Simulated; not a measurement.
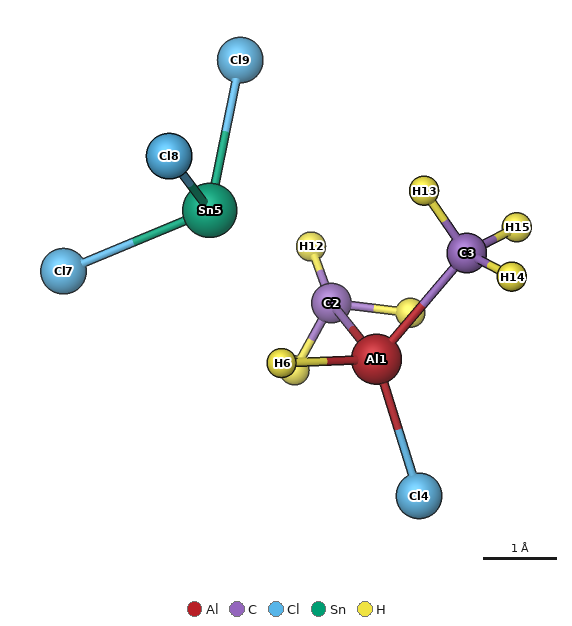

Fig. 1: The starting structure (ball-and-stick view, seen at a tilt; atoms are numbered from 1 in the order of the input). Sticks mark near contacts. Bond lengths as drawn: Al–C 2.01 to 2.29 Å, Al–Cl 2.03 Å, Al–H 1.59 Å, Cl–Sn 2.36 to 2.37 Å and C–H 1.09 to 1.10 Å.

Geometry relaxation of C₂H₇AlCl₄Sn (part 1 of 2)

- system: C₂H₇AlCl₄Sn
- method: RKS PBE0-D4/def2-SVP

The input holds or restrains some coordinates. Figures and captions count atoms from 1; the log counts them from 0 in places.

### Input
```yaml
crystal:
  periodic: [false, false, false]
  atoms:
    - {symbol: Al, position_ang: [-1.296500, 0.325600, -0.447900]}
    - {symbol: C, position_ang: [0.739500, -0.028500, -1.424500]}
    - {symbol: C, position_ang: [-1.523600, -1.383100, 0.578900]}
    - {symbol: Cl, position_ang: [-2.395600, 0.843000, -2.068600]}
    - {symbol: Sn, position_ang: [1.405200, 0.891900, 0.975700]}
    - {symbol: H, position_ang: [-1.148700, 1.572000, 0.523600]}
    - {symbol: Cl, position_ang: [2.599700, 2.795400, 0.267000]}
    - {symbol: Cl, position_ang: [0.812800, 1.336600, 3.222100]}
    - {symbol: Cl, position_ang: [3.001600, -0.839500, 1.269300]}
    - {symbol: H, position_ang: [0.094900, -0.827900, -1.805600]}
    - {symbol: H, position_ang: [0.664800, 0.852300, -2.062100]}
    - {symbol: H, position_ang: [1.764500, -0.389300, -1.436100]}
    - {symbol: H, position_ang: [-0.921300, -1.339100, 1.492300]}
    - {symbol: H, position_ang: [-2.563000, -1.524000, 0.884600]}
    - {symbol: H, position_ang: [-1.234200, -2.285300, 0.031300]}
basis:
  gaussian: {orbitals: def2-SVP}
hamiltonian: {xc: pbe0, dispersion: d4}
relax: {f_tol: 0.04, max_steps: 150, escape_saddle: false, constraints: [{distance: [0, 5]}, {distance: [1, 4]}, {distance: [0, 1]}, {distance: [4, 5]}]}
```

Run on 4 CPU threads and a GPU, shared host.

Launch command:
```bash
dft run in.yaml --threads 4 --pin off --events-out ev --progress --plain --max-ram 66560MiB --backend cuda --devices 0, --max-vram 37GiB
```

### Log
```
Functional definition: PBE0
  name "PBE0"
  cite "Adamo & Barone, J. Chem. Phys. 110, 6158 (1999) doi:10.1063/1.478522"
  cite "Perdew, Burke & Ernzerhof, Phys. Rev. Lett. 77, 3865 (1996) doi:10.1103/PhysRevLett.77.3865"
  parent pbe
  parameter a = 0.25
  parameter kappa = 0.804
  parameter beta = 0.06672455060314922
  exchange = (1 - a)*pbe_x(kappa = kappa, mu = beta*pi^2/3) + a*exact_x
  correlation = pbe_c(beta = beta)
1922 factors; integrals over basis functions are off by at most 3.6e-4 eV
mean field evaluation 1: about -64659.7316 eV, gradient 6.2e1 eV
mean field evaluation 2: about -64640.7006 eV, gradient 9.1e1 eV
mean field evaluation 4: about -64669.8523 eV, gradient 4.3e0 eV
mean field evaluation 8: about -64669.9529 eV, gradient 6.8e-1 eV
mean field evaluation 16: about -64669.9543 eV, gradient 2.0e-4 eV
mean field -64669.95434479 eV, -2376.5769873014 hartree, gradient 6.1e-5 eV, S^2 0.000000; 0 other end points of the search recorded, 0 dependent functions left out
the calculation of the forces begins
reference -64669.95438049 eV, -2376.5769886136 hartree; 61, 61 occupied and 118, 118 virtual orbitals, 1922 factors
relax step   1: F+E_penalty+E_count = -64670.45125451 eV  Δ(F+E_penalty+E_count) = +0.000e0 eV  max|allowed force component| = 2.076e0 eV/Å  Δτ_max = 0.0000 Å  (30 SCF iters, accepted)
  distance Al 0 - H 5 held at 1.587189 Å   reaction = -3.0715e-1 eV/Å
  distance C 1 - Sn 4 held at 2.655419 Å   reaction = +1.2157e0 eV/Å
  distance Al 0 - C 1 held at 2.285701 Å   reaction = -8.1437e-2 eV/Å
  distance Sn 4 - H 5 held at 2.681294 Å   reaction = +3.4780e-1 eV/Å
these checks for a lower state are left out or cut short: starts, cluster_reference, orbital_swaps, neighbouring_geometries, increment
1922 factors; integrals over basis functions are off by at most 3.8e-4 eV
mean field -64670.17594479 eV, -2376.5851309515 hartree, gradient 1.4e-5 eV, S^2 0.000000; 0 other end points of the search recorded, 0 dependent functions left out
[... from here on the field's lines of each further geometry are left out, up to the last ...]
relax step   2: F+E_penalty+E_count = -64670.68190259 eV  Δ(F+E_penalty+E_count) = -2.306e-1 eV  max|allowed force component| = 5.059e-1 eV/Å  Δτ_max = 0.1902 Å  (32 SCF iters, accepted)
relax step   3: F+E_penalty+E_count = -64670.67908613 eV  Δ(F+E_penalty+E_count) = +2.816e-3 eV  max|allowed force component| = 8.022e-1 eV/Å  Δτ_max = 0.1924 Å  (31 SCF iters, rejected (line search))
relax step   4: F+E_penalty+E_count = -64670.72613082 eV  Δ(F+E_penalty+E_count) = -4.423e-2 eV  max|allowed force component| = 2.838e-1 eV/Å  Δτ_max = 0.0962 Å  (31 SCF iters, accepted)
relax step   5: F+E_penalty+E_count = -64670.74847994 eV  Δ(F+E_penalty+E_count) = -2.235e-2 eV  max|allowed force component| = 1.965e-1 eV/Å  Δτ_max = 0.1000 Å  (31 SCF iters, accepted)
relax step   6: F+E_penalty+E_count = -64670.76657837 eV  Δ(F+E_penalty+E_count) = -1.810e-2 eV  max|allowed force component| = 2.638e-1 eV/Å  Δτ_max = 0.1241 Å  (31 SCF iters, accepted)
relax step   7: F+E_penalty+E_count = -64670.78089756 eV  Δ(F+E_penalty+E_count) = -1.432e-2 eV  max|allowed force component| = 3.921e-1 eV/Å  Δτ_max = 0.1257 Å  (30 SCF iters, accepted)
relax step   8: F+E_penalty+E_count = -64670.79544031 eV  Δ(F+E_penalty+E_count) = -1.454e-2 eV  max|allowed force component| = 3.764e-1 eV/Å  Δτ_max = 0.1181 Å  (30 SCF iters, accepted)
relax step   9: F+E_penalty+E_count = -64670.80864061 eV  Δ(F+E_penalty+E_count) = -1.320e-2 eV  max|allowed force component| = 2.196e-1 eV/Å  Δτ_max = 0.1966 Å  (32 SCF iters, accepted)
relax step  10: F+E_penalty+E_count = -64670.83305899 eV  Δ(F+E_penalty+E_count) = -2.442e-2 eV  max|allowed force component| = 1.095e-1 eV/Å  Δτ_max = 0.1999 Å  (30 SCF iters, accepted)
relax step  11: F+E_penalty+E_count = -64670.83116958 eV  Δ(F+E_penalty+E_count) = +1.889e-3 eV  max|allowed force component| = 3.166e-1 eV/Å  Δτ_max = 0.1845 Å  (30 SCF iters, rejected (line search))
relax step  12: F+E_penalty+E_count = -64670.84375727 eV  Δ(F+E_penalty+E_count) = -1.070e-2 eV  max|allowed force component| = 5.260e-2 eV/Å  Δτ_max = 0.0910 Å  (31 SCF iters, accepted)
relax step  13: F+E_penalty+E_count = -64670.84950064 eV  Δ(F+E_penalty+E_count) = -5.743e-3 eV  max|allowed force component| = 1.186e-1 eV/Å  Δτ_max = 0.0986 Å  (31 SCF iters, accepted)
relax step  14: F+E_penalty+E_count = -64670.85858217 eV  Δ(F+E_penalty+E_count) = -9.082e-3 eV  max|allowed force component| = 1.792e-1 eV/Å  Δτ_max = 0.1472 Å  (30 SCF iters, accepted)
relax step  15: F+E_penalty+E_count = -64670.86333829 eV  Δ(F+E_penalty+E_count) = -4.756e-3 eV  max|allowed force component| = 2.484e-1 eV/Å  Δτ_max = 0.1037 Å  (31 SCF iters, accepted)
relax step  16: F+E_penalty+E_count = -64670.86813683 eV  Δ(F+E_penalty+E_count) = -4.799e-3 eV  max|allowed force component| = 2.091e-1 eV/Å  Δτ_max = 0.0662 Å  (31 SCF iters, accepted)
relax step  17: F+E_penalty+E_count = -64670.87473850 eV  Δ(F+E_penalty+E_count) = -6.602e-3 eV  max|allowed force component| = 2.719e-1 eV/Å  Δτ_max = 0.1471 Å  (30 SCF iters, accepted)
relax step  18: F+E_penalty+E_count = -64670.87822846 eV  Δ(F+E_penalty+E_count) = -3.490e-3 eV  max|allowed force component| = 2.628e-1 eV/Å  Δτ_max = 0.0612 Å  (31 SCF iters, accepted)
relax step  19: F+E_penalty+E_count = -64670.88204529 eV  Δ(F+E_penalty+E_count) = -3.817e-3 eV  max|allowed force component| = 2.382e-1 eV/Å  Δτ_max = 0.0515 Å  (31 SCF iters, accepted)
relax step  20: F+E_penalty+E_count = -64670.88318340 eV  Δ(F+E_penalty+E_count) = -1.138e-3 eV  max|allowed force component| = 1.702e-1 eV/Å  Δτ_max = 0.1051 Å  (31 SCF iters, accepted)
relax step  21: F+E_penalty+E_count = -64670.88567026 eV  Δ(F+E_penalty+E_count) = -2.487e-3 eV  max|allowed force component| = 1.651e-1 eV/Å  Δτ_max = 0.0231 Å  (32 SCF iters, accepted)
relax step  22: F+E_penalty+E_count = -64670.88701219 eV  Δ(F+E_penalty+E_count) = -1.342e-3 eV  max|allowed force component| = 4.007e-2 eV/Å  Δτ_max = 0.0215 Å  (33 SCF iters, accepted)
the calculation of the forces begins
reference -64670.39060972 eV, -2376.5930197420 hartree; 61, 61 occupied and 118, 118 virtual orbitals, 1922 factors
relax step  23: F+E_penalty+E_count = -64670.88750382 eV  Δ(F+E_penalty+E_count) = -4.916e-4 eV  max|allowed force component| = 8.932e-3 eV/Å  Δτ_max = 0.0107 Å  (25 SCF iters, accepted)
  distance Al 0 - H 5 held at 1.587189 Å   reaction = -3.2398e-1 eV/Å
  distance C 1 - Sn 4 held at 2.655419 Å   reaction = +1.9628e0 eV/Å
  distance Al 0 - C 1 held at 2.285701 Å   reaction = -6.2221e-1 eV/Å
  distance Sn 4 - H 5 held at 2.681294 Å   reaction = +5.0312e-1 eV/Å
1922 factors; integrals over basis functions are off by at most 4.7e-4 eV
mean field evaluation 192: about -64670.3906 eV, gradient 4.0e-5 eV
```

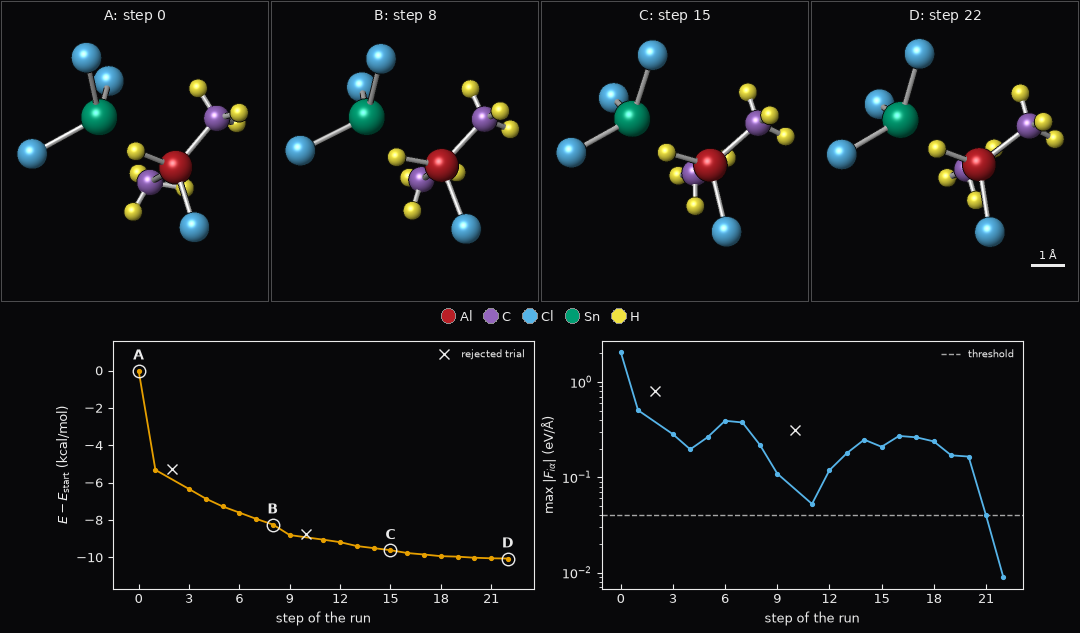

Fig. 2: Frames of the restrained relaxation (ball-and-stick view, seen at a tilt) above the curves, on which the letters mark them (the first geometry is step 0 here and step 1 in the log).

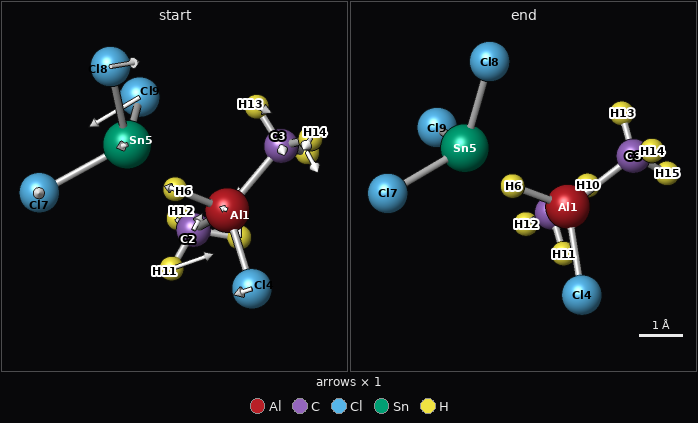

Fig. 3: Before (left) and after (right) the restrained relaxation, at one scale (ball-and-stick view, seen at a tilt). The white arrows give the displacements, at true length. The energy falls by 10.1 kcal/mol in 22 geometry steps. The largest force component left free by the constraints goes from 2.1 to 0.0089 eV/Å. The line search rejected the trial steps at points 2, 10 (counted from 0) and went back. Cl9 moves most after the best rigid fit: 1.44 Å. Largest moves by element: Cl 1.44 Å, H 1.29 Å, C 0.49 Å, Sn 0.34 Å, Al 0.22 Å. Distances before and after: Al1–Cl4 2.025 → 2.150 Å, Al1–C3 2.006 → 1.948 Å, Sn5–Cl8 2.365 → 2.322 Å, Sn5–Cl7 2.356 → 2.317 Å. Among the angles that change: Al1–C2–H11 93.7° → 65.6°, Al1–C2–H10 74.8° → 95.4°, Cl7–Sn5–Cl8 105.1° → 115.1°. (Atoms are counted from 1 in the order of the input.)

```
mean field -64670.39057404 eV, -2376.5930184307 hartree, gradient 1.6e-5 eV, S^2 0.000000; 1 other end points of the search recorded, 0 dependent functions left out
the calculation of the forces begins
reference -64670.39060972 eV, -2376.5930197420 hartree; 61, 61 occupied and 118, 118 virtual orbitals, 1922 factors
Total energy: -64670.88753950 eV, -2376.6112815746 hartree
Atom 0 at    -1.139254     0.461235    -0.335365 Å, force    -0.586678    -0.002230     0.028134 eV/Å
Atom 1 at     0.796916    -0.437219    -1.152957 Å, force     1.211854     0.804467     1.286149 eV/Å
Atom 2 at    -1.837810    -1.188549     0.429836 Å, force     0.000908    -0.008932    -0.002017 eV/Å
Atom 3 at    -1.987446     1.190400    -2.171195 Å, force     0.005566    -0.004363     0.001262 eV/Å
Atom 4 at     1.726577     0.983805     0.888531 Å, force    -1.169729    -0.915274    -1.563431 eV/Å
Atom 5 at    -0.843469     1.697528     0.615035 Å, force     0.541998     0.121071     0.249106 eV/Å
Atom 6 at     1.951873     3.269094     0.579145 Å, force    -0.000595    -0.001230     0.000275 eV/Å
Atom 7 at     0.934139     0.345699     2.975716 Å, force     0.001076     0.000086     0.003576 eV/Å
Atom 8 at     3.881805     0.097061     0.721560 Å, force     0.003543    -0.000671    -0.000041 eV/Å
Atom 9 at     0.587593    -1.458101    -0.816450 Å, force    -0.003632    -0.000917     0.003142 eV/Å
Atom 10 at     0.112838    -0.042497    -1.928738 Å, force    -0.000726    -0.002465    -0.008771 eV/Å
Atom 11 at     1.807845    -0.365612    -1.576996 Å, force    -0.002088     0.006122     0.002547 eV/Å
Atom 12 at    -1.234811    -1.539491     1.283254 Å, force    -0.002946     0.001319     0.000433 eV/Å
Atom 13 at    -2.860768    -1.013474     0.802802 Å, force     0.001857     0.001634     0.001221 eV/Å
Atom 14 at    -1.895928    -1.999778    -0.314180 Å, force    -0.000409     0.001383    -0.001585 eV/Å
Dipole moment:     0.350293    -0.389946     0.007921 e Å
```

### Trajectory as extended XYZ (Å, eV, eV/Å), 23 frames, from step=1 to step=23
```
15
Properties=species:S:1:pos:R:3:forces:R:3 step=1 energy=-64670.45125
Al   -1.2965    0.3256   -0.4479    0.6375  -1.4566   1.9230
C     0.7395   -0.0285   -1.4245    0.4187   0.8746   1.0725
C    -1.5236   -1.3831    0.5789    0.0764   0.6758  -0.6689
Cl   -2.3956    0.8430   -2.0686   -0.9050   0.4232  -1.5674
Sn    1.4052    0.8919    0.9757   -0.3360  -0.3125  -1.0501
H    -1.1487    1.5720    0.5236    0.6952   0.3988   0.4933
Cl    2.5997    2.7954    0.2670   -0.3357  -0.3313   0.0165
Cl    0.8128    1.3366    3.2221   -0.0972  -0.1845  -0.6508
Cl    3.0016   -0.8395    1.2693   -0.3484   0.2773  -0.0874
H     0.0949   -0.8279   -1.8056   -0.1560  -0.3539   0.2675
H     0.6648    0.8523   -2.0621    0.0295   0.3956  -0.1116
H     1.7645   -0.3893   -1.4361    0.3357  -0.2575   0.0832
H    -0.9213   -1.3391    1.4923    0.1770  -0.0090   0.3123
H    -2.5630   -1.5240    0.8846   -0.3213   0.0356   0.1392
H    -1.2342   -2.2853    0.0313    0.1296  -0.1756  -0.1715
15
Properties=species:S:1:pos:R:3:forces:R:3 step=2 energy=-64670.68190
Al   -1.2362    0.3457   -0.3499   -0.4939  -0.5019   0.0806
C     0.7454    0.0293   -1.4441    0.3175  -0.0430   1.1101
C    -1.4983   -1.3722    0.5918    0.1374   0.3395  -0.2436
Cl   -2.3257    0.8476   -2.1091   -0.0164  -0.0033  -0.0264
Sn    1.4449    0.8650    0.9774   -0.8479  -0.1939  -1.7814
H    -1.1004    1.6154    0.5928    0.5276   0.2809   0.3073
Cl    2.5267    2.7694    0.2108    0.0253   0.0686   0.0223
Cl    0.6688    1.2638    3.1259   -0.0777  -0.0824  -0.0216
Cl    2.9766   -0.8678    1.2566    0.0436  -0.0758   0.0102
H     0.0600   -0.8432   -1.6192    0.5059   0.4403   0.0473
H     0.6346    0.8424   -2.1841   -0.0721  -0.0309   0.3733
H     1.7715   -0.3600   -1.4552    0.0024  -0.1065   0.0114
H    -0.9093   -1.3751    1.5249   -0.0115  -0.0887   0.0760
H    -2.5527   -1.5042    0.8773   -0.0545   0.0203   0.0466
H    -1.2057   -2.2562    0.0041    0.0145  -0.0233  -0.0121
15
Properties=species:S:1:pos:R:3:forces:R:3 step=3 energy=-64670.67909 accepted=F
Al   -1.2328    0.3376   -0.3258   -0.5403  -0.4416  -0.1332
C     0.7443   -0.0390   -1.4092    0.4952   0.9642   0.7673
C    -1.5053   -1.3786    0.5852    0.0058   0.1191   0.0041
Cl   -2.3157    0.8400   -2.1086    0.0950  -0.0462   0.1596
Sn    1.4856    0.9263    0.9509   -0.9969  -0.7166  -1.6230
H    -1.0803    1.6197    0.5973    0.5327   0.2836   0.2194
Cl    2.5547    2.8414    0.2019   -0.0067   0.0496  -0.0304
Cl    0.6368    1.2686    3.0798   -0.0258  -0.0224   0.0526
Cl    2.9943   -0.8239    1.2375    0.1836  -0.0560   0.0733
H     0.0265   -0.8564   -1.6879    0.3668   0.5440   0.2543
H     0.6503    0.9076   -2.0038    0.0628  -0.8022   0.1804
H     1.7560   -0.4716   -1.4840   -0.1289   0.1254   0.1038
H    -0.9183   -1.4216    1.5225   -0.0473  -0.0383  -0.0631
H    -2.5647   -1.4942    0.8696    0.0161  -0.0113   0.0163
H    -1.2312   -2.2558   -0.0254   -0.0122   0.0487   0.0186
15
Properties=species:S:1:pos:R:3:forces:R:3 step=4 energy=-64670.72613
Al   -1.2363    0.3429   -0.3312   -0.4067  -0.2977  -0.0211
C     0.7369    0.0038   -1.4338    0.6677   0.3138   1.1884
C    -1.4995   -1.3656    0.5964    0.0535   0.1291  -0.0234
Cl   -2.2824    0.8407   -2.1175   -0.1123  -0.0250  -0.0531
Sn    1.4655    0.8763    0.9660   -0.8946  -0.3924  -1.7593
H    -1.0637    1.6582    0.5402    0.4739   0.2228   0.3365
Cl    2.5266    2.8017    0.2219    0.0098   0.0326   0.0335
Cl    0.6138    1.2114    3.0987   -0.0353  -0.0543  -0.0273
Cl    3.0022   -0.8542    1.2621    0.0555  -0.0145   0.0061
H     0.0848   -0.8823   -1.6039    0.2635   0.2838   0.0618
H     0.5594    0.8498   -2.1246    0.0479  -0.1971   0.2775
H     1.7777   -0.3488   -1.4832   -0.0599   0.0016  -0.0220
H    -0.8772   -1.4185    1.5098   -0.0605  -0.0435  -0.0316
H    -2.5483   -1.4679    0.9214    0.0174  -0.0072   0.0182
H    -1.2595   -2.2472   -0.0224   -0.0199   0.0479   0.0156
15
Properties=species:S:1:pos:R:3:forces:R:3 step=5 energy=-64670.74848
Al   -1.2278    0.3543   -0.3388   -0.4867  -0.2771   0.0395
C     0.7424   -0.0212   -1.4350    0.8687   0.5893   1.3290
C    -1.5055   -1.3389    0.6009    0.0565  -0.0280   0.0400
Cl   -2.3013    0.8116   -2.1214   -0.0535  -0.0055  -0.0333
Sn    1.4846    0.8784    0.9506   -0.8969  -0.5214  -1.6792
H    -1.0464    1.6629    0.5409    0.4788   0.2505   0.2284
Cl    2.5221    2.8355    0.2567   -0.0140   0.0090   0.0255
Cl    0.5602    1.1340    3.0652    0.0074  -0.0364  -0.0125
Cl    3.0594   -0.8198    1.2603    0.0393   0.0297  -0.0163
H     0.1018   -0.9060   -1.5956    0.0676   0.0851   0.0437
H     0.5415    0.8374   -2.0996    0.0700  -0.1965   0.1313
H     1.7866   -0.3612   -1.5058   -0.0698   0.0432  -0.0298
H    -0.8671   -1.4233    1.5021   -0.0679   0.0027  -0.0789
H    -2.5493   -1.4221    0.9504    0.0387   0.0082  -0.0178
H    -1.3010   -2.2214   -0.0309   -0.0384   0.0472   0.0303
15
Properties=species:S:1:pos:R:3:forces:R:3 step=6 energy=-64670.76658
Al   -1.2286    0.3679   -0.3528   -0.5085  -0.1920   0.0685
C     0.7460   -0.0489   -1.4258    1.1794   0.8248   1.4514
C    -1.5187   -1.3085    0.6011    0.0332  -0.2379   0.1620
Cl   -2.3275    0.7777   -2.1336   -0.0066  -0.0016  -0.0169
Sn    1.5071    0.8748    0.9445   -0.8839  -0.5931  -1.6068
H    -1.0043    1.6955    0.4877    0.4387   0.2421   0.2055
Cl    2.5041    2.8798    0.3200   -0.0571  -0.0468   0.0355
Cl    0.5128    1.0209    3.0462    0.0659  -0.0268  -0.1104
Cl    3.1514   -0.7666    1.2446   -0.0152   0.0853  -0.0306
H     0.1372   -0.9501   -1.5465   -0.1363  -0.1672   0.0125
H     0.4940    0.7997   -2.0839    0.0997  -0.1772   0.0531
H     1.8009   -0.3539   -1.5244   -0.1394   0.0907  -0.0641
H    -0.8448   -1.4370    1.4750   -0.1368   0.0515  -0.1820
H    -2.5509   -1.3575    0.9989    0.1297   0.0115  -0.0730
H    -1.3788   -2.1938   -0.0510   -0.0629   0.1368   0.0953
```

The PBE0-D4/def2-SVP run behind this (15 atoms in its input) took 57 s on one NVIDIA H100 GPU, with 4 threads of AMD EPYC 7R13. The machine and GPU were shared, and the program was a development build.
